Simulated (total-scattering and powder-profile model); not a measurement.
# How small crystallites broaden the lines of BaCuSi₂O₆

BaCuSi₂O₆, tetragonal, space group I4̄m2 (No. 119), with a = 7.042 Å and c = 11.133 Å. The lines were simulated for Cu Kα₁ and Kα₂ radiation with everything equal but the crystallites: large ones, ones of 50 nm and 5 nm, and ones with a microstrain of 0.4 %. The left panel shows the shape that the simulation gives one line, without its neighbours; the right one shows the widths of all lines. All widths are those of the Kα₁ line alone; the Kα₂ line beside it widens the peak that is measured.

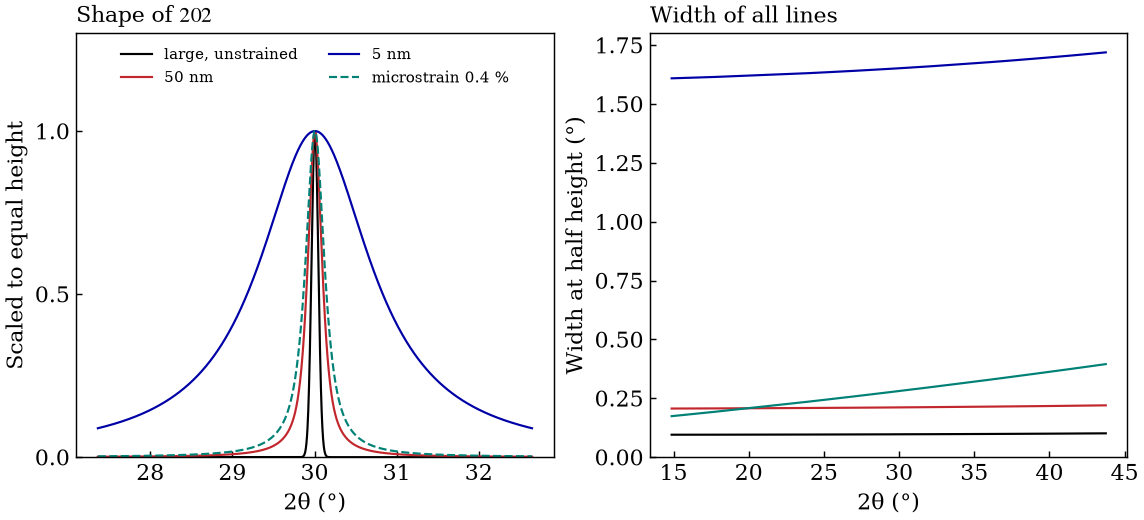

(202) at 30.0° is 0.097° wide for large, unstrained crystallites, which is the instrument's share, and 1.652° for crystallites of 5 nm. Scherrer's formula D = 0.9λ/(β cos θ), with the difference of 1.554° as β, gives 5.3 nm, close to the 5 nm put in. Microstrain, a spread of the lattice constants, broadens lines by 4ε tan θ and so acts most at high angles (0.174° to 0.395° wide over this range at 0.4 %), while the size broadens them by 1/cos θ, nearly evenly at low angles. That difference tells the two apart.
